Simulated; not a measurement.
# CsTiCl3: a trial structure relaxed, part 2 of 3

Aim: relax CsTiCl3 from this start, structure listed in a database for this formula (P6_3/mmc, No. 194), and see where it ends.

DFT PBEsol, scalar-relativistic, plane waves, PAW. The steps go on from the part before.

## (3) Full relaxation

Contents of input.yaml:

```yaml
crystal:
  lattice:
    - [7.4011558891, 0.0, 0.0]
    - [-3.7005779446, 6.4095890174, 0.0]
    - [0.0, 0.0, 5.92382661]
  atoms:
    - { symbol: Cs, position: [0.66666667, 0.33333333, 0.25] }
    - { symbol: Cs, position: [0.33333333, 0.66666667, 0.75] }
    - { symbol: Ti, position: [0.0, 0.0, 0.5], spin: 1.0 }
    - { symbol: Ti, position: [0.0, 0.0, 0.0], spin: 1.0 }
    - { symbol: Cl, position: [0.83951422, 0.67902843, 0.75] }
    - { symbol: Cl, position: [0.16048578, 0.83951422, 0.25] }
    - { symbol: Cl, position: [0.67902843, 0.83951422, 0.25] }
    - { symbol: Cl, position: [0.32097157, 0.16048578, 0.75] }
    - { symbol: Cl, position: [0.16048578, 0.32097157, 0.25] }
    - { symbol: Cl, position: [0.83951422, 0.16048578, 0.75] }
basis:
  ecutwfc: 420
kpoints:
  mp_grid: { grid: [6, 6, 6] }
hamiltonian:
  xc: pbesol
scf:
  occupations: { method: gaussian, width: 0.1 }
output:
  forces: true
  stress: true
  eigenvalues: true
  populations: true
  write_density: true
  write_potential: true
  elf: true
  volumetric_format: npy
magnetization:
  spin_polarized: true
relax:
  adjacent_minimum: "off"
  f_tol: 0.01
  max_steps: 80
  cell: { stress_tol: 0.05 }
```

The run is started by

```bash
> dft run input.yaml --threads 1 --pin off --max-ram 2560MiB --backend cpu --events-out ev --progress --plain --runs-dir out
```

Standard output:

```text
Warning: RAYON_NUM_THREADS=1 ignored (pool sized by the plan → 1); use --threads N
Engine: dft, aarch64-unknown-linux-gnu
Pseudopotentials: kind: paw
Pseudopotential: Cs, paw, valence charge 9, recommended cutoff 420 eV (normal), Cs.paw
Pseudopotential: Ti, paw, valence charge 12, recommended cutoff 420 eV (normal), Ti.paw
Pseudopotential: Cl, paw, valence charge 7, recommended cutoff 420 eV (normal), Cl.paw
Functional definition: PBEsol
  exchange = pbesol_x
  correlation = pbesol_c
Crystal: 10 atoms, lattice volume = 281.017 Å³
Basis set: ecut = 420 eV, 5515 PW (Γ), exchange–correlation on 100×100×80 points (8 copies of the dense FFT grid, shifted against one another)
Bands: 53, of which v1, the nominal top of the filled ones, is band 42 counted from 1 (41 counted from 0)
Symmetry: 24 space group operations
Space group: P63/mmc (ITA 194), of the structure as read, at distance tolerance 6.6e-5 Å
Magnetic group: BNS 194.263 (UNI 1493), of the structure as read, at distance tolerance 6.6e-5 Å
k-points: 28 of 216
Non-local potential: Cs, projectors of the file, l = 0: 3, l = 1: 2, l = 2: 2, l = 3: 2
Non-local potential: Ti, projectors of the file, l = 0: 3, l = 1: 2, l = 2: 3, l = 3: 1
Non-local potential: Cl, projectors of the file, l = 0: 2, l = 1: 2, l = 2: 2
PAW form: soft (Blöchl's): semilocal exchange-correlation on the pseudo side does not see the compensation charge
PAW frozen core: Cs, regenerated for the run's functional, and the local potential with it (the file was generated under x = pbe(κ = 0.804, μ = 0.2195149727645171), c = pbe(β = 0.06672455060314922))
PAW frozen core: Ti, regenerated for the run's functional, and the local potential with it (the file was generated under x = pbe(κ = 0.804, μ = 0.2195149727645171), c = pbe(β = 0.06672455060314922))
PAW frozen core: Cl, regenerated for the run's functional, and the local potential with it (the file was generated under x = pbe(κ = 0.804, μ = 0.2195149727645171), c = pbe(β = 0.06672455060314922))
PAW one-centre angular grid: Cs, 194 points (default); XC on 64 Gauss nodes
PAW one-centre angular grid: Ti, 590 points (default); XC on 64 Gauss nodes
PAW one-centre angular grid: Cl, 110 points (default); XC on 64 Gauss nodes
Initial density: superposition of atomic densities (chi_scale 0.1, normalization cell, long waves kept (reshape's long-wave potential 0.01 eV rms))
Starting moments: Σ|m| = 2 μB on 2 of 10 sites
Initial wavefunctions: pseudopotential atomic-orbital guess
Functional: x = pbesol(κ = 0.804, μ = 0.12345679012345678), c = pbesol(β = 0.046)
SCF iter   1: F=—  HF=-22504.464420 eV  |F-HF|=—  |Δ(HF+E_count)|=         —  Δρ=3.75e-2 (↑3.75e-2 ↓2.97e-2)  dr2=2.49e1  dr2_m=2.36e-1  M=2.334 μB ∫|m|=2.429 μB  β_m=0.30  ethr=3.10e-3  ⟨swp⟩=8.4  Hψ=13400  notcnv=0
Mixer restart at iter 1: flushing history
preconditioner: auto → Kerker (q_TF=auto, 2.231 Å⁻¹)  [metal: Δε(μ)=0.001 eV  Ē_g=9.007 eV  σ=0.100 eV  W_gap=0.01  n_scr=58 (ndim 8)  ℏωp=17.7 eV  f_vac=0.000  D(μ)=18.73/eV (n_scr^D=192)]
spin=Collinear: Kerker preconditioning applied to the charge; magnetization (m = ρ↑ − ρ↓) channel mixes plain (no charge-response kernel on spin).
SCF iter   2: F=—  HF=-22503.350020 eV  |F-HF|=—  |Δ(HF+E_count)|=    1.11e0  Δρ=2.05e-2 (↑2.05e-2 ↓1.78e-2)  dr2=9.84e0  dr2_m=8.21e-2  M=2.338 μB ∫|m|=2.441 μB  β_m=0.49  ethr=3.10e-3  ⟨swp⟩=3.0  Hψ=6493  notcnv=0  defer=169
SCF iter   3: F=—  HF=-22501.553731 eV  |F-HF|=—  |Δ(HF+E_count)|=    1.80e0  Δρ=5.92e-3 (↑5.92e-3 ↓5.27e-3)  dr2=9.11e-1  dr2_m=5.77e-3  M=2.401 μB ∫|m|=2.507 μB  β_m=0.69  ethr=3.10e-3  ⟨swp⟩=4.0  Hψ=7382  notcnv=0  defer=193
SCF iter   4: F=—  HF=-22501.293529 eV  |F-HF|=—  |Δ(HF+E_count)|=   2.60e-1  Δρ=2.45e-3 (↑2.45e-3 ↓2.41e-3)  dr2=1.09e-1  dr2_m=1.22e-4  M=2.460 μB ∫|m|=2.584 μB  β_m=0.84  ethr=1.08e-3  ⟨swp⟩=3.0  Hψ=5650  notcnv=0  defer=215
SCF iter   5: F=—  HF=-22501.307113 eV  |F-HF|=—  |Δ(HF+E_count)|=         —  Δρ=1.52e-3 (↑1.52e-3 ↓1.13e-3)  dr2=1.43e-2  dr2_m=2.95e-3  M=2.563 μB ∫|m|=2.694 μB  β_m=0.84  ethr=1.30e-4  ⟨swp⟩=2.0  Hψ=5154  notcnv=0  defer=215
Mixer restart at iter 5: flushing history
SCF iter   6: F=—  HF=-22501.310628 eV  |F-HF|=—  |Δ(HF+E_count)|=   3.52e-3  Δρ=7.33e-4 (↑6.81e-4 ↓7.33e-4)  dr2=5.55e-3  dr2_m=8.22e-4  M=2.606 μB ∫|m|=2.736 μB  β_m=0.92  ethr=1.70e-5  ⟨swp⟩=2.5  Hψ=4912  notcnv=0  defer=213
SCF iter   7: F=—  HF=-22501.312629 eV  |F-HF|=—  |Δ(HF+E_count)|=   2.00e-3  Δρ=8.75e-4 (↑8.75e-4 ↓7.64e-4)  dr2=8.16e-4  dr2_m=1.62e-3  M=2.725 μB ∫|m|=2.851 μB  β_m=0.75  ethr=6.61e-6  ⟨swp⟩=2.0  Hψ=4689  notcnv=0  defer=213
SCF iter   8: F=—  HF=-22501.313719 eV  |F-HF|=—  |Δ(HF+E_count)|=   1.09e-3  Δρ=8.16e-4 (↑7.35e-4 ↓8.16e-4)  dr2=7.18e-5  dr2_m=1.54e-3  M=2.831 μB ∫|m|=2.955 μB  β_m=0.34  ethr=9.72e-7  ⟨swp⟩=2.4  Hψ=5423  notcnv=0  defer=213
SCF iter   9: F=-22501.314851 eV  HF=-22501.314899 eV  |F-HF|=4.80e-5  |Δ(HF+E_count)|=   1.18e-3  Δρ=5.11e-4 (↑5.11e-4 ↓3.41e-4)  dr2=1.71e-4  dr2_m=4.49e-4  M=2.929 μB ∫|m|=3.053 μB  β_m=0.76  ethr=8.55e-8  ⟨swp⟩=3.1  Hψ=7441  notcnv=0  defer=213
SCF iter  10: F=-22501.315115 eV  HF=-22501.315147 eV  |F-HF|=3.21e-5  |Δ(HF+E_count)|=   2.48e-4  Δρ=3.29e-4 (↑2.87e-4 ↓3.29e-4)  dr2=2.79e-5  dr2_m=2.29e-4  M=2.968 μB ∫|m|=3.094 μB  β_m=0.88  ethr=8.55e-8  ⟨swp⟩=3.1  Hψ=7405  notcnv=0  defer=213
SCF iter  11: F=-22501.315130 eV  HF=-22501.315132 eV  |F-HF|=2.71e-6  |Δ(HF+E_count)|=   1.45e-5  Δρ=1.31e-4 (↑1.31e-4 ↓1.04e-4)  dr2=2.61e-6  dr2_m=3.51e-5  M=2.953 μB ∫|m|=3.078 μB  β_m=0.89  ethr=3.33e-8  ⟨swp⟩=3.0  Hψ=6318  notcnv=0  defer=211
SCF iter  12: F=-22501.315138 eV  HF=-22501.315138 eV  |F-HF|=1.66e-7  |Δ(HF+E_count)|=   5.87e-6  Δρ=6.03e-5 (↑6.03e-5 ↓4.84e-5)  dr2=6.78e-7  dr2_m=7.52e-6  M=2.957 μB ∫|m|=3.082 μB  β_m=0.95  ethr=3.10e-9  ⟨swp⟩=2.6  Hψ=5646  notcnv=0  defer=211
SCF iter  13: F=-22501.315140 eV  HF=-22501.315140 eV  |F-HF|=3.69e-8  |Δ(HF+E_count)|=   2.22e-6  Δρ=1.58e-5 (↑1.58e-5 ↓1.04e-5)  dr2=6.81e-8  dr2_m=4.32e-7  M=2.959 μB ∫|m|=3.084 μB  β_m=0.97  ethr=8.07e-10  ⟨swp⟩=3.0  Hψ=5811  notcnv=0  defer=211
SCF iter  14: F=-22501.315141 eV  HF=-22501.315141 eV  |F-HF|=1.52e-9  |Δ(HF+E_count)|=   2.16e-7  Δρ=4.25e-6 (↑4.25e-6 ↓4.24e-6)  dr2=1.90e-8  dr2_m=3.94e-8  M=2.960 μB ∫|m|=3.085 μB  β_m=0.99  ethr=8.11e-11  ⟨swp⟩=3.0  Hψ=6901  notcnv=0  defer=211
SCF iter  15: F=-22501.315141 eV  HF=-22501.315141 eV  |F-HF|=1.49e-10  |Δ(HF+E_count)|=   8.05e-9  Δρ=3.61e-7 (↑3.61e-7 ↓1.87e-7)  dr2=9.10e-10  dr2_m=5.98e-11  M=2.960 μB ∫|m|=3.084 μB  ethr=2.27e-11  ⟨swp⟩=16.1  Hψ=20966  notcnv=0
at 1 of the mixer's solves, the last at iteration 8, it left a direction of its history that read negative out of its fit and stepped the other way along it
SCF 1 converged in 15 iterations: F = -22501.315141 eV  dr2 = 9.10e-10
relax step   1: F+E_penalty+E_count = -22501.31514066 eV  Δ(F+E_penalty+E_count) = +0.000e0 eV  max|allowed force component| = 3.272e-1 eV/Å  Δτ_max = 0.0000 Å  P = -2.317 GPa  Ω = 281.017 Å³  (15 SCF iters, dr2 threshold 1.00e-7 eV, accepted)
[... 17 lines left out ...]
relax step   2: F+E_penalty+E_count = -22501.52645545 eV  Δ(F+E_penalty+E_count) = -2.113e-1 eV  max|allowed force component| = 1.653e-2 eV/Å  Δτ_max = 0.0131 Å  P = -0.760 GPa  Ω = 268.763 Å³  energy of the carried Pulay correction = +2.449e-4 eV  (8 SCF iters, dr2 threshold 1.00e-6 eV, accepted)
[... 14 lines left out ...]
relax step   3: F+E_penalty+E_count = -22501.53623534 eV  Δ(F+E_penalty+E_count) = -9.780e-3 eV  max|allowed force component| = 5.454e-2 eV/Å  Δτ_max = 0.0457 Å  P = +0.742 GPa  Ω = 253.075 Å³  energy of the carried Pulay correction = +5.748e-4 eV  (8 SCF iters, dr2 threshold 1.00e-6 eV, accepted)
[... 14 lines left out ...]
relax step   4: F+E_penalty+E_count = -22501.56937806 eV  Δ(F+E_penalty+E_count) = -3.314e-2 eV  max|allowed force component| = 1.000e-2 eV/Å  Δτ_max = 0.0266 Å  P = -0.079 GPa  Ω = 261.337 Å³  energy of the carried Pulay correction = +3.987e-4 eV  (8 SCF iters, dr2 threshold 1.00e-6 eV, accepted)
[... 13 lines left out ...]
relax step   5: F+E_penalty+E_count = -22501.57012084 eV  Δ(F+E_penalty+E_count) = -7.428e-4 eV  max|allowed force component| = 4.130e-3 eV/Å  Δτ_max = 0.0033 Å  P = -0.015 GPa  Ω = 260.499 Å³  energy of the carried Pulay correction = +4.163e-4 eV  (7 SCF iters, dr2 threshold 1.13e-7 eV, accepted)
[... 12 lines left out ...]
relax step   6: F+E_penalty+E_count = -22501.56964330 eV  Δ(F+E_penalty+E_count) = +4.775e-4 eV  max|allowed force component| = 3.996e-3 eV/Å  Δτ_max = 0.0000 Å  P = -0.013 GPa  Ω = 260.499 Å³  stress off target by 1.77e-2 GPa  SCF on the basis re-selected at this cell (its energy is not comparable with the rows above)  (7 SCF iters)
basis re-selected at this cell: Δ(F+E_penalty+E_count) = +4.775e-4 eV, ΔP = +0.002 GPa vs the last step (what re-selecting the basis moved, of the pressure what is left beyond the Pulay correction that the steps carried, after the strain that the cell walked since its last selection, with what the two solves' SCF thresholds leave and, on support functions, any second-order correction that the steps lacked; it is no measure of the basis error at this ecutwfc). This SCF's stress stands 1.77e-2 GPa from its target on what of the cell is left free (relax.cell.stress_tol is 5.00e-2 GPa) and its largest allowed force component is 4.00e-3 eV/Å (relax.f_tol is 1.00e-2 eV/Å): within both
SCF converged after 7 iterations
Magnetization: 2.3333 μB (43.1667 up, 40.8333 down)
Absolute magnetization: 2.4440 μB (∫|ρ↑−ρ↓|, with the PAW one-centre terms)
Spin contamination: 0.0055 ħ² per cell (⟨S²⟩ above its minimum at these occupations)
Per-site moments (μB) at R_I (Å): [(0.0035473081381217266, 1.4578767975865128), (0.003547308138121759, 1.4578767975865128), (0.7994142132480666, 1.0231287522396377), (0.7994142132480675, 1.023128752239638), (0.01664205365524786, 1.023128752239638), (0.016642053655247794, 1.0231287522396386), (0.016642053655247756, 1.023128752239638), (0.016642053655247867, 1.023128752239638), (0.016642053655247742, 1.023128752239638), (0.016642053655247752, 1.0231287522396377)]
Free energy (F): -22501.569643 eV
Harris-Foulkes:  -22501.569643 eV  (|F-HF|=1.46e-11)
Internal energy: -22501.550109 eV  (E = F + TS)
E sigma→0 (E₀):  -22501.559876 eV
Entropy (-TS):   -0.019534 eV (-1.953 meV/atom)
Fermi energy:    7.673758 eV
--- Per-component energies (eV) ---
  E_band       = -598.033327
  E_kinetic    = 1802.663168
  E_local      = -5402.637714  (includes V_loc(G=0)·N_el)
  E_nonlocal   = 260.097535
  E_hartree    = 2170.874603
  E_xc         = -1177.706476
  E_vxc        = -1227.804823  (∫ρ·V_xc dr)
  E_paw        = -15865.718193  (= ΣΔE_a)
  E_vpaw       = -372.101712  (= ΣTr[D̂ρ^β])
  E_aug_tail   = 0.000776  (compensation charges beyond the density's cutoff)
  E_ewald      = -4290.161489
  E_core_change = 1.037681  (= ΣΔE_core)
  E_smearing   = -0.019534  (= −TS)
  E_closure    = 0.000000  (closes the sum)
  Σ components = -22501.569643   (vs F -22501.569643, Δ=0.00e0)
--- Forces (eV/Å), atoms counted from 1 ---
  atom   1  Cs     0.00000000    -0.00000000     0.00000000
  atom   2  Cs     0.00000000     0.00000000    -0.00000000
  atom   3  Ti     0.00000000     0.00000000     0.00000000
  atom   4  Ti     0.00000000    -0.00000000    -0.00000000
  atom   5  Cl    -0.00000000     0.00399597     0.00000000
  atom   6  Cl    -0.00346061     0.00199799     0.00000000
  atom   7  Cl     0.00346061     0.00199799     0.00000000
  atom   8  Cl    -0.00346061    -0.00199799     0.00000000
  atom   9  Cl     0.00000000    -0.00399597    -0.00000000
  atom  10  Cl     0.00346061    -0.00199799     0.00000000
  max |Σ_I F_I| component: 2.60e-18 eV/Å
--- Stress (GPa, compression-positive) ---
       -0.017730       0.000000       0.000000
        0.000000      -0.017730      -0.000000
        0.000000      -0.000000      -0.002920
  P = ⅓ Tr σ = -0.0128 GPa (-0.128 kbar)
--- Band table (eV; the first three rows and the last of 56) ---
  k-point 0 ↑: bands = ["-50.0344", "-49.9589", "-26.5748", "-26.5748", "-26.5524", "-26.4891", "-26.4891", "-25.9513", "-15.0506", "-15.0192", "-9.8617", "-9.3078", "-9.3078", "-9.1823", "-9.1823", "-9.1119", "-2.1137", "-2.1137", "-2.1037", "-1.8706", "-1.8503", "-1.8503", "0.2867", "1.0083", "1.4042", "1.6156", "1.6156", "1.8245", "1.8245", "2.0799", "2.0799", "2.3373", "2.3373", "2.3531", "2.3531", "2.7113", "3.2747", "3.2747", "3.6581", "3.6891", "5.9266", "7.1283", "7.1283", "8.1190", "8.1190", "8.9238", "8.9238", "9.5524", "9.7202", "9.7778", "9.7778", "10.3621", "11.1018"]
[... 3 lines left out ...]
--- Relaxed structure (5 steps of the walk, 5 accepted, 1 SCFs on fresh bases) ---
  F+E_penalty+E_count = -22501.56964330 eV   max|allowed force component| = 3.996e-3 eV/Å   (the final SCF, on the basis selected at the relaxed cell)
  cell:  # Å, volume = 260.4990 Å³
    - [7.371205955890978, 2.8750693746245656e-11, 3.712647595880356e-29]
    - [-3.6856029779703876, 6.383651614314368, 8.244074480710225e-18]
    - [-2.5546430186985194e-33, 7.619282242817216e-18, 5.536027939551107]
  atoms:
    - { symbol: Cs, position: [0.6666666666666665, 0.33333333333333326, 0.25] }
    - { symbol: Cs, position: [0.3333333333333333, 0.6666666666666666, 0.75] }
    - { symbol: Ti, position: [4.688581547693583e-20, 3.2815711099836677e-19, 0.5] }
    - { symbol: Ti, position: [4.6885815476935876e-20, 3.2815711099836686e-19, 3.9657360881927424e-35] }
    - { symbol: Cl, position: [0.8387858923445191, 0.6775717846890382, 0.75] }
    - { symbol: Cl, position: [0.16121410765548083, 0.838785892344519, 0.25] }
    - { symbol: Cl, position: [0.6775717846890383, 0.8387858923445193, 0.25] }
    - { symbol: Cl, position: [0.32242821531096166, 0.1612141076554809, 0.75] }
    - { symbol: Cl, position: [0.1612141076554809, 0.32242821531096166, 0.25] }
    - { symbol: Cl, position: [0.8387858923445192, 0.16121410765548083, 0.75] }
--- Löwdin populations: 10 sites ---
  site symbol       q [e]    m [muB]
     0     Cs      8.2450     0.0120
     1     Cs      8.2450     0.0120
     2     Ti     11.3302     1.0637
     3     Ti     11.3302     1.0637
     4     Cl      7.4023     0.0150
     5     Cl      7.4023     0.0150
     6     Cl      7.4023     0.0150
     7     Cl      7.4023     0.0150
     8     Cl      7.4023     0.0150
     9     Cl      7.4023     0.0150
  spilling = 0.005190 (of n_electrons = 84.000000)
```

It took 6.1 min on 1 thread of Arm Neoverse V2, shared host; peak memory 0.97 GiB.

Relaxation path:

```csv
step,energy from step 1 (eV/cell),largest force component (eV/Å),pressure (GPa),volume (Å³)
1,0.0000,0.3272,-2.32,281.02
2,-0.2113,0.0165,-0.76,268.76
3,-0.2211,0.0545,0.74,253.08
4,-0.2542,0.0100,-0.08,261.34
5,-0.2550,0.0041,-0.01,260.50
6,-0.2545,0.0040,-0.01,260.50
```

Step 1 is the start. Step 6 repeats the geometry before it on a plane-wave basis chosen anew for that cell, so its energy need not be comparable with the rows above.

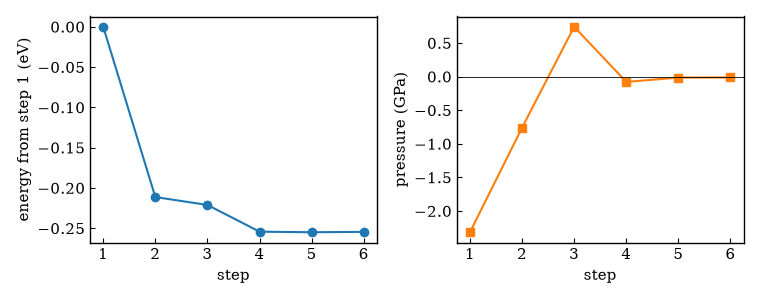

Energy and pressure along the relaxation.

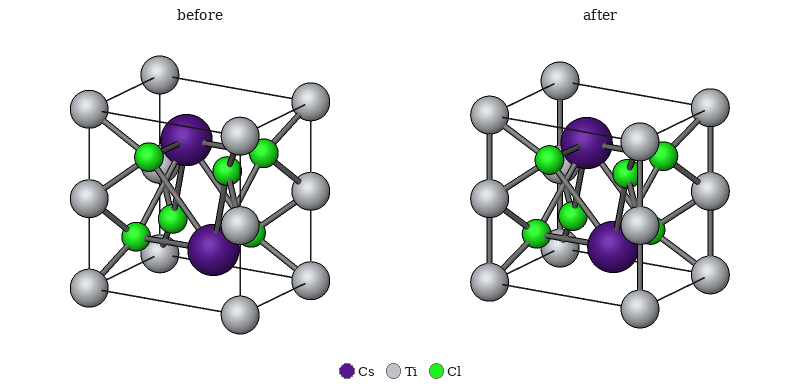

The structure before (left) and after (right) the relaxation, drawn at the same scale.

|  | before | after | change |
| --- | --- | --- | --- |
| a (Å) | 7.401 | 7.371 | -0.4 % |
| b (Å) | 7.401 | 7.371 | -0.4 % |
| c (Å) | 5.924 | 5.536 | -6.5 % |
| volume (Å³/atom) | 28.10 | 26.05 | -7.3 % |
| shortest distance (Å) | 2.535 | 2.480 | -2.2 % |
| space group (0.01 Å) | P6_3/mmc | P6_3/mmc | same |

Forces and stress were held to the start's 24 operations: a distortion of lower symmetry was not tested.

By site:

```
atom  moment in the atom's sphere (μB)  Löwdin electrons
 Cs1                              0.00              8.24
 Cs2                              0.00              8.24
 Ti3                              0.80             11.33
 Ti4                              0.80             11.33
 Cl5                              0.02              7.40
 Cl6                              0.02              7.40
 Cl7                              0.02              7.40
 Cl8                              0.02              7.40
 Cl9                              0.02              7.40
Cl10                              0.02              7.40
```

The Löwdin counts miss 0.44 of the 84 electrons, which the atomic orbitals do not span, so they are no charges.

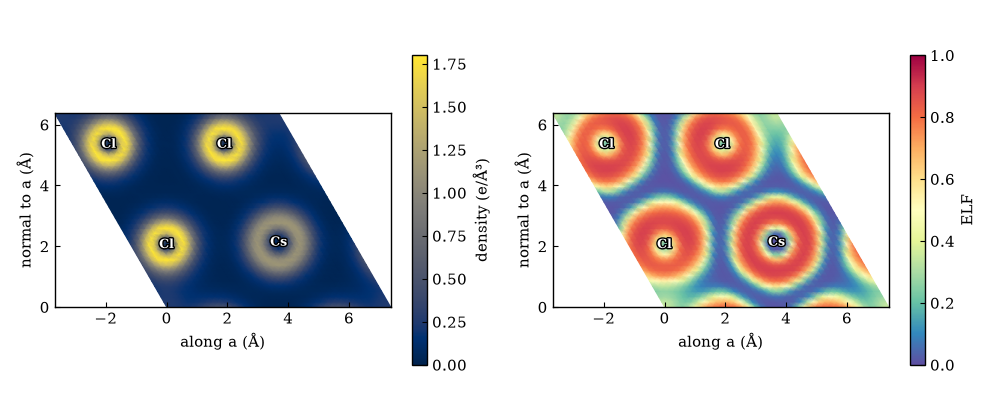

Density (left) and ELF (right) in a lattice plane of the grid's cell (edges 7.37 and 7.37 Å, at 0.250 of the third edge), which holds Cs and Cl. Only atoms in the plane are labelled. Both are smooth fields of the valence electrons: close to the nuclei they are not physical.

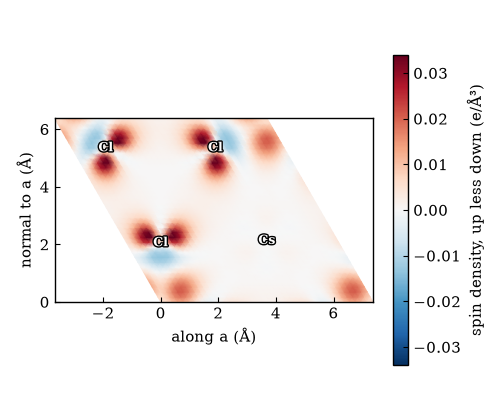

Spin density in a lattice plane of the grid's cell (edges 7.37 and 7.37 Å, at 0.250 of the third edge), which holds Cs and Cl.

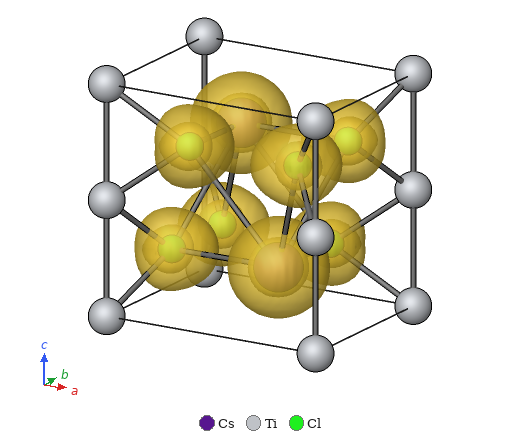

Surface of ELF = 0.83, drawn in one cell.

The highest ELF values outside the cores: 0.89 beside Cl, off the lines to its neighbours, 0.9 Å from Cl; 0.89 in the shell around Cl, 0.9 Å from Cl.

[end of part 2 of 3]
